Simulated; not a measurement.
## MgO: single-point calculation

The run: single-point calculation of MgO (Fm-3m, 2 atoms in the cell). Method and program: DFT, r2SCAN, plane waves, PAW, no spin polarisation.

The structure derives from a Materials Project entry.

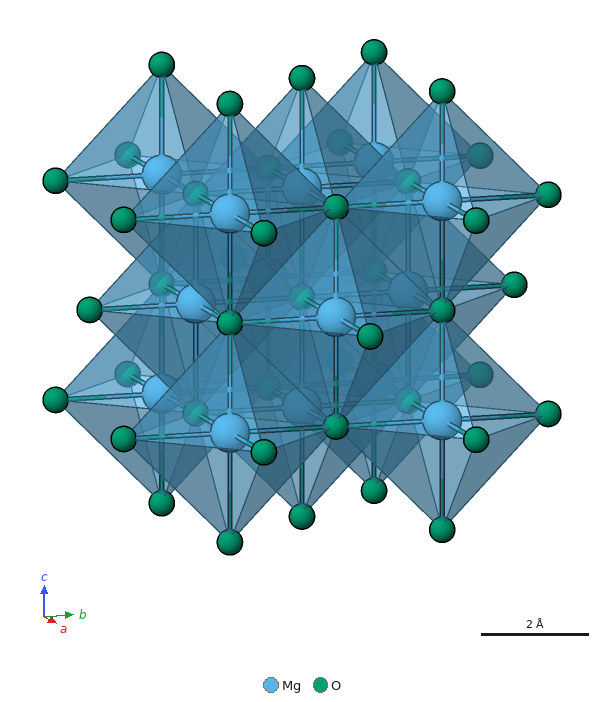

Figure 1. The structure as given in the input (polyhedral view of the cell 4 times as large as that of the calculation, set on its symmetry axes, seen slightly off an axis; polyhedra are completed across the faces of the cell).

**The input**
```yaml
crystal:
  lattice:
    - [0.0, 2.1022009534, 2.1022009534]
    - [2.1022009534, 0.0, 2.1022009534]
    - [2.1022009534, 2.1022009534, 0.0]
  atoms:
    - { symbol: Mg, position: [0.0, 0.0, 0.0] }
    - { symbol: O, position: [0.5, 0.5, 0.5] }
basis:
  ecutwfc: 500
kpoints:
  mp_grid: { grid: [10, 10, 10] }
hamiltonian:
  xc: r2scan
scf:
  occupations: { method: gaussian, width: 0.02 }
  n_extra_bands: 1
output:
  forces: true
  eigenvalues: true
  stress: true
```

Launch command:
```bash
dft run input.yaml --threads 1 --pin off --max-ram 2560MiB --backend cpu --events-out ev --progress --plain --runs-dir out
```

**What the program printed**
```
scf.n_extra_bands = 1 over 8 filled bands (N_el = 16.0): the run solves 9 bands
Engine: dft, aarch64-unknown-linux-gnu
Pseudopotentials: kind: paw
Pseudopotential: Mg, paw, valence charge 10, recommended cutoff 500 eV (meta_gga), Mg.paw
Pseudopotential: O, paw, valence charge 6, recommended cutoff 500 eV (meta_gga), O.paw
Functional definition: r2SCAN
  parameter k0 = 0.174
  parameter k1 = 0.065
  parameter a1 = 4.9479
  exchange = r2scan_x(k0 = k0, k1 = k1, a1 = a1)
  correlation = r2scan_c
Crystal: 2 atoms, lattice volume = 18.580 Å³
Basis set: ecut = 500 eV, 459 PW (Γ), exchange–correlation on 96×96×96 points (64 copies of the dense FFT grid, shifted against one another)
Bands: 9, of which v1, the nominal top of the filled ones, is band 8 counted from 1 (7 counted from 0)
Symmetry: 48 space group operations
Space group: Fm-3m (ITA 225), of the structure as read, at distance tolerance 2.6e-5 Å
k-points: 47 of 1000
Non-local potential: Mg, projectors of the file, l = 0: 3, l = 1: 2, l = 2: 1
Non-local potential: O, projectors of the file, l = 0: 2, l = 1: 2, l = 2: 1
PAW form: soft (Blöchl's): semilocal exchange-correlation on the pseudo side does not see the compensation charge
PAW frozen core: Mg, regenerated for the run's functional (the file was generated under x = pbe(κ = 0.804, μ = 0.2195149727645171), c = pbe(β = 0.06672455060314922))
PAW frozen core: O, regenerated for the run's functional (the file was generated under x = pbe(κ = 0.804, μ = 0.2195149727645171), c = pbe(β = 0.06672455060314922))
PAW one-centre angular grid: Mg, 302 points (default); XC on 224 Gauss nodes
PAW one-centre angular grid: O, 302 points (default); XC on 160 Gauss nodes
Initial density: superposition of atomic densities (neutral atoms: chi_scale 0, normalization atom), corrected by the library's trained network
Initial wavefunctions: pseudopotential atomic-orbital guess
Functional: x = r2scan, c = r2scan; τ floored in thin density (d = 2e-4 eV/Å³)
SCF iter   1: F=—  HF=-2498.250287 eV  |F-HF|=—  |Δ(HF+E_count)|=         —  Δρ=9.86e-3  dr2=1.05e-2  dr2_τ=7.17e-2  ethr=1.77e-3  ⟨swp⟩=5.7  Hψ=2606  notcnv=0
preconditioner: auto → none  [insulator: Δε(μ)=5.603 eV  Ē_g=15.931 eV  σ=0.020 eV  W_gap=1.00  n_scr=8 (ndim 8)  ℏωp=24.4 eV  f_vac=0.000  D(μ)=0.00/eV (n_scr^D=0)  ε∞_Penn≈3.3]
SCF iter   2: F=—  HF=-2498.334963 eV  |F-HF|=—  |Δ(HF+E_count)|=   8.47e-2  Δρ=4.77e-3  dr2=1.61e-3  dr2_τ=2.52e-4  ethr=6.56e-5  ⟨swp⟩=2.9  Hψ=1265  notcnv=0
SCF iter   3: F=—  HF=-2498.335021 eV  |F-HF|=—  |Δ(HF+E_count)|=   5.80e-5  Δρ=9.74e-4  dr2=1.04e-4  dr2_τ=1.69e-5  ethr=1.01e-5  ⟨swp⟩=3.0  Hψ=694  notcnv=0
SCF iter   4: F=—  HF=-2498.335014 eV  |F-HF|=—  |Δ(HF+E_count)|=   6.66e-6  Δρ=3.31e-4  dr2=1.35e-5  dr2_τ=1.94e-6  ethr=6.52e-7  ⟨swp⟩=2.0  Hψ=581  notcnv=0
SCF iter   5: F=—  HF=-2498.335011 eV  |F-HF|=—  |Δ(HF+E_count)|=   3.21e-6  Δρ=2.87e-5  dr2=6.66e-8  dr2_τ=2.07e-8  ethr=8.47e-8  ⟨swp⟩=2.0  Hψ=603  notcnv=0
SCF iter   6: F=-2498.335011 eV  HF=-2498.335011 eV  |F-HF|=2.09e-11  |Δ(HF+E_count)|=   1.05e-7  Δρ=9.82e-6  dr2=3.76e-9  dr2_τ=1.26e-9  ethr=4.16e-10  ⟨swp⟩=2.3  Hψ=1618  notcnv=0
SCF 1 converged in 6 iterations: F = -2498.335011 eV  dr2 = 3.76e-9
  greatest PAW one-centre occupation: 1.000 electrons in one spin orbital (limit 2), on the Mg atom at site 0 (counted from 0), in its partial waves of l = 0
```

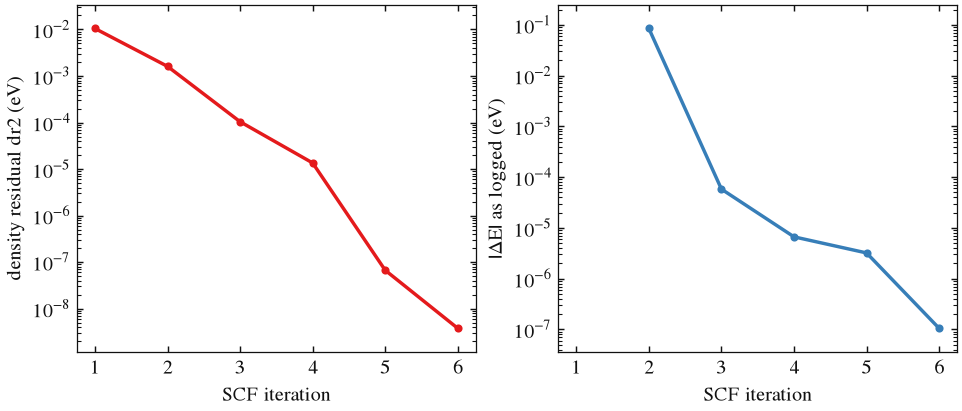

Figure 2. Convergence of the self-consistent field: density residual dr2 and size of the energy change against the SCF iteration. The residual falls at every step.

```
SCF converged after 6 iterations
Free energy (F): -2498.335011 eV
Harris-Foulkes:  -2498.335011 eV  (|F-HF|=2.09e-11)
Internal energy: -2498.335011 eV  (E = F + TS)
E sigma→0 (E₀):  -2498.335011 eV
Fermi energy:    10.627664 eV
--- Per-component energies (eV) ---
  E_band       = -311.240512
  E_kinetic    = 256.747303
  E_local      = -1601.562898  (includes V_loc(G=0)·N_el)
  E_nonlocal   = 142.538181
  E_hartree    = 554.992933
  E_xc         = -103.293591
  E_vxc        = -149.070460  (∫ρ·V_xc dr)
  E_paw        = -455.984004  (= ΣΔE_a)
  E_vpaw       = -79.515646  (= ΣTr[D̂ρ^β])
  E_aug_tail   = 0.001032  (compensation charges beyond the density's cutoff)
  E_vtau       = 9.637040  (kinetic-family band-sum trace: ∫τ·v_τ [+ j·A + Jᵃ·Aᵃ] dr)
  E_ewald      = -1291.715817
  E_core_change = -0.058149  (= ΣΔE_core)
  E_smearing   = -0.000000  (= −TS)
  E_closure    = 0.000000  (closes the sum)
  Σ components = -2498.335011   (vs F -2498.335011, Δ=0.00e0)
--- Forces (eV/Å), atoms counted from 1 ---
  atom   1  Mg    -0.00000000     0.00000000    -0.00000000
  atom   2  O      0.00000000     0.00000000     0.00000000
  max |Σ_I F_I| component: 1.53e-29 eV/Å
--- Stress (GPa, compression-positive) ---
        0.005135       0.000000       0.000000
        0.000000       0.005135      -0.000000
        0.000000       0.000000       0.005135
  P = ⅓ Tr σ = 0.0051 GPa (0.051 kbar)
--- Band table (eV; the first three rows and the last of 47) ---
  k-point 0: bands = ["-67.1178", "-32.1965", "-32.1965", "-32.1965", "-10.4455", "7.7854", "7.7854", "7.7854", "13.4698"]
  k-point 1: bands = ["-67.1171", "-32.2050", "-32.1973", "-32.1973", "-10.3367", "7.1578", "7.7153", "7.7153", "14.0825"]
  k-point 2: bands = ["-67.1150", "-32.2271", "-32.1994", "-32.1994", "-10.0390", "5.8401", "7.5376", "7.5376", "15.2942"]
  k-point 46: bands = ["-67.1068", "-32.2538", "-32.2402", "-32.2273", "-8.8753", "4.4399", "5.2471", "6.0417", "19.8268"]
```

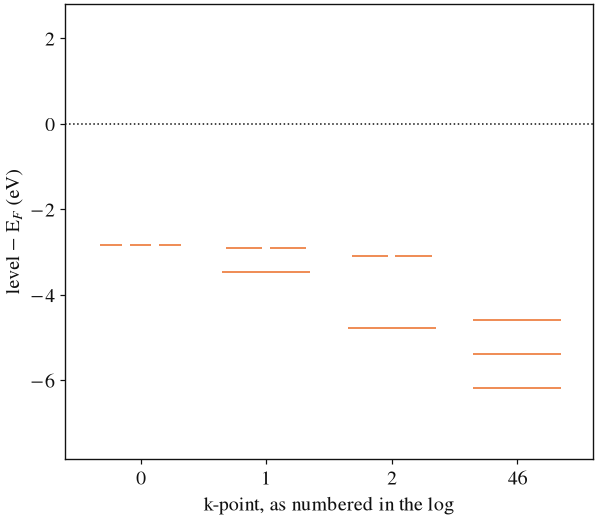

Figure 3. Kohn–Sham levels near the Fermi level (dotted) at the few k-points that the log prints; levels within 0.02 eV of each other stand side by side. Among these points the highest filled and lowest empty levels are 5.68 eV apart, which is the gap on the mesh.

**Key numbers**

- outcome: converged
- space group (tolerance 0.01 Å): Fm-3m (225)
- electrons treated: 16
- free energy: −2498.3350 eV
- Fermi energy: 10.628 eV
- gap on the k-point mesh: 5.68 eV
- pressure: 0.01 GPa
- largest force (length of the vector): under 0.001 eV/Å
- hardware: 1 thread of Arm Neoverse V1, 24 GiB of memory available, shared host
- wall time: 1.9 s
- peak memory: 0.31 GiB

**Remarks**

Settings chosen away from the usual ones: scf.n_extra_bands set to 1.
